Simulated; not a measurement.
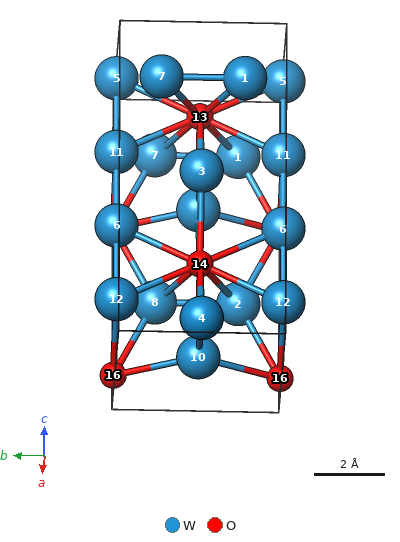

**Figure 1.** The structure as given in the input (ball-and-stick view of the cell of the calculation, set on other vectors, seen at an oblique angle; atoms are numbered from 1 in the order of the input). An atom can appear more than once, as a periodic image.

# Single-point calculation of W3O

W3O (16 atoms in the cell), computed with DFT PBEsol, scalar-relativistic, plane waves, PAW, no spin polarisation.

The structure derives from a Materials Project entry. It belongs to a series of runs on one base structure; here: the crystal above the cut slid by 0.2 of the vector 0 a1 + 1 a2 (4.831 Å). Figures and captions count atoms from 1; the log counts them from 0 in places.

### What the program printed
```
Engine: dft, x86_64-unknown-linux-gnu
Pseudopotentials: kind: paw
Pseudopotential: W, paw, valence charge 14, recommended cutoff 420 eV (normal), W.paw
Pseudopotential: O, paw, valence charge 6, recommended cutoff 420 eV (normal), O.paw
Functional definition: PBEsol
  exchange = pbesol_x
  correlation = pbesol_c
Crystal: 16 atoms, lattice volume = 225.546 Å³
Basis set: ecut = 420 eV, 4407 PW (Γ), exchange–correlation on 72×72×144 points (8 copies of the dense FFT grid, shifted against one another)
Bands: 116, of which v1, the nominal top of the filled ones, is band 96 counted from 1 (95 counted from 0)
Symmetry: 2 space group operations
Space group: Pm (ITA 6), of the structure as read, at distance tolerance 6.1e-5 Å
k-points: 90 of 256 (time reversal used)
Non-local potential: W, projectors of the file, l = 0: 3, l = 1: 2, l = 2: 2, l = 3: 1
Non-local potential: O, projectors of the file, l = 0: 2, l = 1: 2, l = 2: 1
PAW form: soft (Blöchl's): semilocal exchange-correlation on the pseudo side does not see the compensation charge
PAW frozen core: W, regenerated for the run's functional, and the local potential with it (the file was generated under x = pbe(κ = 0.804, μ = 0.2195149727645171), c = pbe(β = 0.06672455060314922))
PAW frozen core: O, regenerated for the run's functional, and the local potential with it (the file was generated under x = pbe(κ = 0.804, μ = 0.2195149727645171), c = pbe(β = 0.06672455060314922))
PAW one-centre angular grid: W, 590 points (default); XC on 64 Gauss nodes
PAW one-centre angular grid: O, 110 points (default); XC on 64 Gauss nodes
Initial density: superposition of atomic densities (neutral atoms: chi_scale 0, normalization atom), corrected by the library's trained network
Initial wavefunctions: pseudopotential atomic-orbital guess
Functional: x = pbesol(κ = 0.804, μ = 0.12345679012345678), c = pbesol(β = 0.046)
SCF iter   1: F=—  HF=-125298.601303 eV  |F-HF|=—  |Δ(HF+E_count)|=         —  Δρ=2.81e-2  dr2=2.66e0  ethr=1.77e-3  ⟨swp⟩=4.6  Hψ=38789  notcnv=0
preconditioner: auto → Kerker (q_TF=auto, 2.656 Å⁻¹)  [metal: Δε(μ)=0.000 eV  Ē_g=6.426 eV  σ=0.150 eV  W_gap=0.00  n_scr=66 (ndim 8)  ℏωp=24.2 eV  f_vac=0.000  D(μ)=13.41/eV (n_scr^D=140)]
SCF iter   2: F=—  HF=-125298.357341 eV  |F-HF|=—  |Δ(HF+E_count)|=   2.44e-1  Δρ=1.22e-2  dr2=6.38e-1  ethr=1.39e-3  ⟨swp⟩=2.0  Hψ=12552  notcnv=0  defer=66
SCF iter   3: F=—  HF=-125298.292180 eV  |F-HF|=—  |Δ(HF+E_count)|=   6.52e-2  Δρ=1.72e-3  dr2=1.19e-2  ethr=3.32e-4  ⟨swp⟩=2.0  Hψ=11346  notcnv=0  defer=66
SCF iter   4: F=—  HF=-125298.291122 eV  |F-HF|=—  |Δ(HF+E_count)|=   1.06e-3  Δρ=2.98e-4  dr2=4.34e-4  ethr=6.19e-6  ⟨swp⟩=2.0  Hψ=13295  notcnv=0  defer=66
SCF iter   5: F=—  HF=-125298.291055 eV  |F-HF|=—  |Δ(HF+E_count)|=   6.70e-5  Δρ=8.67e-5  dr2=4.73e-5  ethr=2.26e-7  ⟨swp⟩=2.1  Hψ=13836  notcnv=0  defer=66
SCF iter   6: F=—  HF=-125298.291440 eV  |F-HF|=—  |Δ(HF+E_count)|=   3.86e-4  Δρ=2.27e-5  dr2=1.98e-6  ethr=2.47e-8  ⟨swp⟩=2.5  Hψ=13880  notcnv=0  defer=726
SCF iter   7: F=-125298.291440 eV  HF=-125298.291440 eV  |F-HF|=4.23e-8  |Δ(HF+E_count)|=   3.44e-7  Δρ=4.25e-6  dr2=6.60e-8  ethr=5.21e-11  ⟨swp⟩=13.9  Hψ=77004  notcnv=0
SCF 1 converged in 7 iterations: F = -125298.291440 eV  dr2 = 6.60e-8
  greatest PAW one-centre occupation: 1.000 electrons in one spin orbital (limit 2), on the W atom at site 11 (counted from 0), in its partial waves of l = 0
```

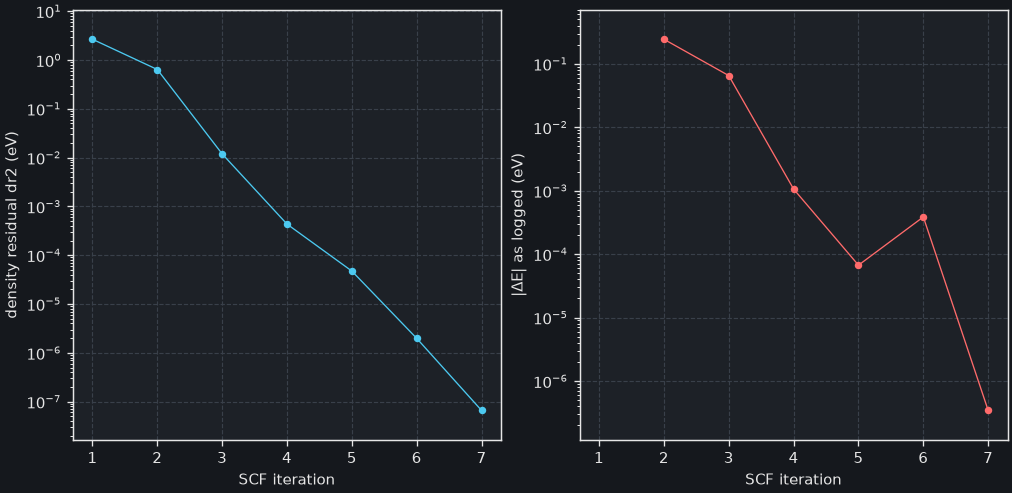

**Figure 2.** Convergence of the self-consistent field: density residual dr2 and size of the energy change against the SCF iteration. The residual falls at every step.

```
SCF converged after 7 iterations
Free energy (F): -125298.291440 eV
Harris-Foulkes:  -125298.291440 eV  (|F-HF|=4.23e-8)
Internal energy: -125298.133806 eV  (E = F + TS)
E sigma→0 (E₀):  -125298.212623 eV
Entropy (-TS):   -0.157634 eV (-9.852 meV/atom)
Fermi energy:    19.906233 eV
--- Per-component energies (eV) ---
  E_band       = -1166.550092
  E_kinetic    = 6095.304212
  E_local      = -8908.444993  (includes V_loc(G=0)·N_el)
  E_nonlocal   = 255.628960
  E_hartree    = 3142.335214
  E_xc         = -3465.352591
  E_vxc        = -3226.911306  (∫ρ·V_xc dr)
  E_paw        = -101841.529090  (= ΣΔE_a)
  E_vpaw       = -1666.804091  (= ΣTr[D̂ρ^β])
  E_aug_tail   = 0.008113  (compensation charges beyond the density's cutoff)
  E_ewald      = -20578.886288
  E_core_change = 2.802658  (= ΣΔE_core)
  E_smearing   = -0.157634  (= −TS)
  E_closure    = 0.000000  (closes the sum)
  Σ components = -125298.291440   (vs F -125298.291440, Δ=0.00e0)
--- Forces (eV/Å), atoms counted from 1 ---
  atom   1  W      0.93578100     0.08079915    -0.08023892
  atom   2  W     -0.03667323     0.37077321     0.22101048
  atom   3  W     -0.03351972     0.00000000     0.03162137
  atom   4  W     -1.41680858     0.00000000    -0.96548673
  atom   5  W      0.29692860    -0.00000000     2.82063943
  atom   6  W      0.39194338     0.00000000    -0.08002303
  atom   7  W      0.93578100    -0.08079915    -0.08023892
  atom   8  W     -0.03667323    -0.37077321     0.22101048
  atom   9  W     -0.04872544    -0.00000000     0.10430231
  atom  10  W      0.36087694     0.00000000    -0.19147256
  atom  11  W     -0.24389314    -0.00000000     0.09806389
  atom  12  W      0.80433086    -0.00000000     0.47989405
  atom  13  O     -0.32994716     0.00000000    -0.36650198
  atom  14  O     -0.04966891    -0.00000000     0.12399438
  atom  15  O     -0.04473597    -0.00000000    -0.00674158
  atom  16  O     -1.48502074     0.00000000    -2.32990109
  max |Σ_I F_I| component: 6.84e-5 eV/Å
--- Stress (GPa, compression-positive) ---
        2.016955      -0.000000       1.255953
       -0.000000       3.496114      -0.000000
        1.255952      -0.000000       1.203865
  P = ⅓ Tr σ = 2.2390 GPa (22.390 kbar)
--- Band table (eV; the first three rows and the last of 90) ---
  k-point 0: bands = ["-54.1917", "-54.1486", "-54.1313", "-54.0422", "-54.0400", "-53.9950", "-53.9789", "-53.8989", "-53.8844", "-53.8747", "-53.7505", "-53.7139", "-19.7378", "-19.6953", "-19.6253", "-19.5922", "-19.4657", "-18.7668", "-18.7101", "-18.7099", "-18.6646", "-18.6583", "-18.5940", "-18.3781", "-18.3565", "-18.3351", "-18.3314", "-18.2496", "-18.2199", "-18.1942", "-18.1639", "-18.1507", "-18.1383", "-18.1259", "-18.1072", "-18.0754", "-18.0418", "-18.0413", "-18.0354", "-17.9914", "-17.8592", "-17.7766", "-17.7053", "-17.2829", "-17.1503", "-17.1249", "-17.0198", "-17.0187", "0.2378", "0.9415", "1.0485", "1.0894", "12.2610", "12.4716", "12.7619", "13.1210", "13.1264", "13.4399", "13.6742", "13.7078", "13.7727", "13.7861", "13.8573", "14.0063", "14.1417", "14.5202", "14.7398", "15.1662", "15.2533", "15.6601", "15.7520", "15.8381", "15.8879", "15.9957", "16.1251", "16.2042", "16.2756", "16.8973", "17.0880", "17.2192", "17.2284", "17.4593", "17.6766", "17.9951", "18.1202", "18.2471", "18.3462", "18.5375", "18.8384", "19.0800", "19.1460", "19.3405", "19.6318", "19.8148", "19.9513", "20.0833", "20.1298", "20.2733", "20.6859", "20.8602", "21.1307", "21.1589", "21.3312", "21.6062", "21.7458", "21.8859", "22.0485", "22.1549", "22.1589", "22.5782", "22.6313", "22.6587", "23.0446", "23.1531", "23.1817", "23.5670"]
  k-point 1: bands = ["-54.1901", "-54.1486", "-54.1303", "-54.0635", "-54.0230", "-53.9964", "-53.9734", "-53.8989", "-53.8844", "-53.8770", "-53.7505", "-53.7139", "-19.7375", "-19.6892", "-19.6192", "-19.5818", "-19.4364", "-18.9087", "-18.7193", "-18.7082", "-18.6669", "-18.6444", "-18.6287", "-18.4646", "-18.3258", "-18.3103", "-18.2816", "-18.2490", "-18.2238", "-18.1857", "-18.1642", "-18.1442", "-18.1217", "-18.1018", "-18.0739", "-18.0443", "-18.0410", "-18.0361", "-17.9914", "-17.9749", "-17.8626", "-17.7789", "-17.7053", "-17.3587", "-17.1503", "-17.1248", "-17.0198", "-17.0187", "0.2389", "0.9484", "1.0361", "1.0937", "12.1636", "12.5272", "12.7966", "13.1076", "13.1339", "13.4830", "13.6709", "13.7014", "13.7935", "13.8629", "13.9797", "13.9977", "14.1087", "14.5168", "14.8680", "15.0312", "15.1578", "15.5805", "15.6709", "15.7834", "15.8505", "15.9249", "16.1388", "16.1398", "16.3703", "16.9189", "17.1440", "17.3235", "17.5247", "17.6510", "17.6697", "17.9403", "17.9539", "18.0280", "18.1501", "18.3825", "18.5916", "19.1074", "19.2197", "19.4405", "19.5651", "19.8321", "19.9594", "20.1874", "20.2110", "20.4536", "20.7028", "20.8638", "21.0556", "21.3240", "21.4471", "21.6206", "21.6358", "21.9890", "22.1224", "22.1251", "22.2307", "22.5310", "22.5631", "22.6482", "23.1016", "23.1406", "23.1735", "23.5168"]
  k-point 2: bands = ["-54.1885", "-54.1487", "-54.1291", "-54.0742", "-54.0169", "-53.9975", "-53.9678", "-53.8989", "-53.8844", "-53.8796", "-53.7505", "-53.7139", "-19.7374", "-19.6850", "-19.6146", "-19.5724", "-19.3749", "-19.0683", "-18.7195", "-18.7061", "-18.6695", "-18.6481", "-18.5907", "-18.5353", "-18.3120", "-18.2965", "-18.2768", "-18.2505", "-18.2110", "-18.1922", "-18.1641", "-18.1569", "-18.1163", "-18.0938", "-18.0724", "-18.0452", "-18.0390", "-18.0324", "-17.9915", "-17.8663", "-17.7824", "-17.7660", "-17.7053", "-17.4885", "-17.1503", "-17.1248", "-17.0198", "-17.0188", "0.2400", "0.9572", "1.0230", "1.0968", "12.1662", "12.3504", "13.1012", "13.1026", "13.1417", "13.3734", "13.6652", "13.6952", "13.8004", "13.8965", "13.9891", "14.0007", "14.4435", "14.5395", "14.6729", "14.8782", "15.1971", "15.4102", "15.5906", "15.7365", "15.8561", "15.8689", "16.0759", "16.1954", "16.5756", "17.1720", "17.1724", "17.3154", "17.5145", "17.6095", "17.6522", "17.7330", "17.8577", "18.0205", "18.1745", "18.2797", "18.4947", "19.1285", "19.1730", "19.4553", "19.5466", "19.8837", "19.9680", "20.2020", "20.2442", "20.5840", "20.7268", "20.8707", "21.1258", "21.4035", "21.5717", "21.5980", "21.6633", "22.0671", "22.0898", "22.1111", "22.3880", "22.4636", "22.5167", "22.7041", "22.9117", "23.0599", "23.1171", "23.4402"]
  k-point 89: bands = ["-54.1593", "-54.0638", "-54.0398", "-54.0271", "-54.0149", "-54.0096", "-53.9732", "-53.9304", "-53.8873", "-53.8827", "-53.8812", "-53.7905", "-19.4506", "-19.1398", "-18.6440", "-18.6324", "-18.5842", "-18.5818", "-18.5752", "-18.5420", "-18.5080", "-18.5048", "-18.5001", "-18.4837", "-18.4604", "-18.4225", "-18.3494", "-18.3235", "-18.3146", "-18.2896", "-18.2506", "-18.2390", "-18.2218", "-18.2139", "-18.1435", "-18.1332", "-18.1243", "-18.1169", "-18.0868", "-18.0593", "-18.0576", "-18.0443", "-18.0221", "-17.9191", "-17.9085", "-17.7452", "-17.7369", "-17.4700", "0.3179", "1.0849", "1.1241", "1.1474", "12.4517", "12.7408", "12.8153", "12.9621", "13.3564", "13.8064", "13.8385", "13.9878", "14.0113", "14.0589", "14.1561", "14.1817", "15.3369", "15.7238", "15.7594", "15.9806", "16.1827", "16.2205", "16.3139", "16.3982", "16.4868", "16.7708", "17.0677", "17.2992", "17.3896", "17.7262", "17.8496", "17.9188", "17.9940", "18.1664", "18.2113", "18.3166", "18.3927", "18.5525", "18.6756", "18.8716", "18.8818", "18.9567", "19.0141", "19.1654", "19.1821", "19.4884", "19.4924", "19.6363", "19.6759", "19.7139", "19.8235", "19.8881", "19.9912", "20.1893", "20.5790", "20.6467", "20.6786", "20.8515", "20.8588", "20.9467", "20.9810", "21.2052", "21.8359", "21.9004", "22.0621", "22.0810", "22.2111", "22.2994"]
```

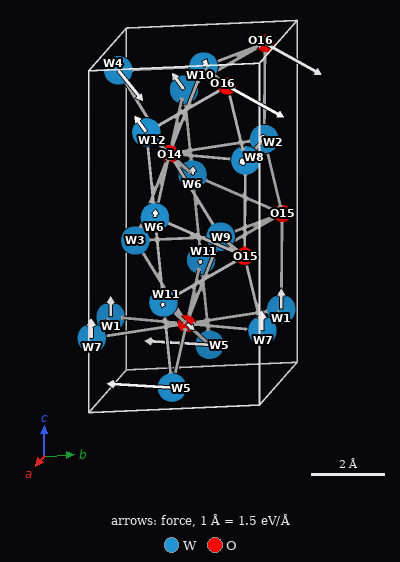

**Figure 3.** Forces on the atoms as white arrows (ball-and-stick view of the cell of the calculation, seen slightly off an axis; atoms are numbered from 1 in the order of the input); the smallest are left out. The largest act on W5 (2.84 eV/Å); O16 (2.76 eV/Å); W4 (1.71 eV/Å); W1, W7 (0.94 eV/Å), among others. The geometry is not a stationary point of this energy.

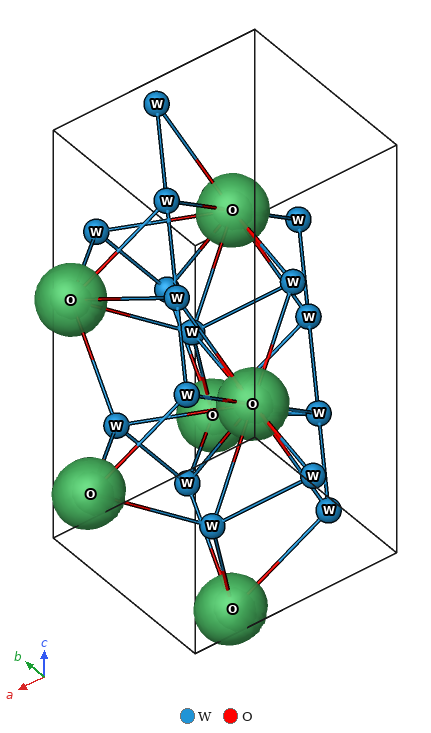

**Figure 4.** Isosurface of the electron localisation function at 0.75 (green), seen at an oblique angle. Core shells and regions of very low density are left out. Sticks mark near contacts. The outline is the cell set on symmetry axes. Along the contacts the grid gives the following. W–O (1.89 Å): the ELF peaks at about 0.80 in the valence shell of O, 0.6 Å from its nucleus, and drops to about 0.25 between the two atoms (no shared pair; the contact is polar). W–W (2.42 Å): the ELF is about 0.40 at the midpoint (no localised pair between them). In a PAW calculation such maps are meaningful between the atoms, not at the nuclei.

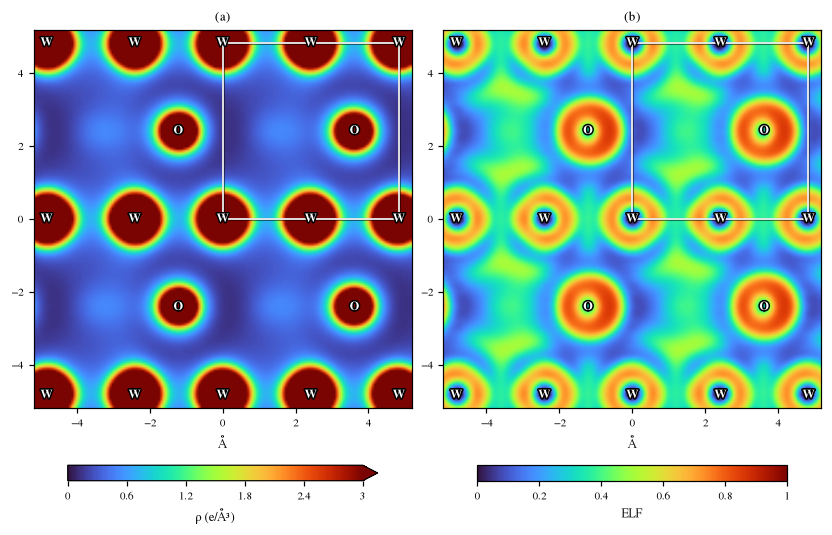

**Figure 5.** (a) valence pseudo-density; (b) electron localisation function on the (001) plane of the conventional cell. Atoms in the plane: W and O. W–W (2.42 Å): the density is about 0.72 e/Å³ at the midpoint; the ELF is about 0.35 at the midpoint; no localised pair between them. Away from the nuclei the density in this plane falls to 0.13 e/Å³ at its lowest. The strong features right at W lie inside the PAW spheres (semicore, d or f shells) and say nothing about bonding.

This output came from the following input.

### The input
```yaml
crystal:
  lattice:
    - [0.0, -4.8313496527, 0.0]
    - [0.0, 0.0, -4.8313496527]
    - [9.6626993054, 0.0, -0.9662699305]
  atoms:
    - { symbol: W, position: [0.25, -0.0375, 0.1875] }
    - { symbol: W, position: [0.25, -0.1375, 0.6875] }
    - { symbol: W, position: [0.5, 0.1625, 0.4375] }
    - { symbol: W, position: [0.5, 0.0625, 0.9375] }
    - { symbol: W, position: [1.0, 0.4875, 0.0625] }
    - { symbol: W, position: [1.0, 0.3875, 0.5625] }
    - { symbol: W, position: [0.75, 0.9625, 0.1875] }
    - { symbol: W, position: [0.75, 0.8625, 0.6875] }
    - { symbol: W, position: [0.5, 0.6625, 0.4375] }
    - { symbol: W, position: [0.5, 0.5625, 0.9375] }
    - { symbol: W, position: [0.0, 0.4375, 0.3125] }
    - { symbol: W, position: [0.0, 0.3375, 0.8125] }
    - { symbol: O, position: [0.5, 0.4625, 0.1875] }
    - { symbol: O, position: [0.5, 0.3625, 0.6875] }
    - { symbol: O, position: [0.0, 0.9125, 0.4375] }
    - { symbol: O, position: [0.0, 0.8125, 0.9375] }
basis:
  ecutwfc: 420
kpoints:
  mp_grid: { grid: [8, 8, 4] }
hamiltonian:
  xc: pbesol
scf:
  occupations: { method: gaussian, width: 0.15 }
output:
  forces: true
  stress: true
  eigenvalues: true
  write_density: true
  write_potential: true
  elf: true
  volumetric_format: npy
```

Run as:
```bash
dft run input.yaml --threads 2 --pin off --max-ram 5120MiB --backend cpu --events-out ev --progress --plain --runs-dir out
```

### Summary

```csv
quantity,value
outcome,converged
space group (tolerance 0.01 Å),Pm (6)
electrons treated,192
free energy,−125298.2914 eV
Fermi energy,19.906 eV
gap on the k-point mesh,none (metallic)
pressure,2.24 GPa
largest force (length of the vector),2.836 eV/Å
hardware,"2 threads of AMD EPYC (Zen 3), 32 GiB of memory available, shared host"
wall time,1.9 min (CPU time 3.8 min)
peak memory,1.7 GiB
```

### Notes

Spin–orbit coupling is left out, which matters for W.
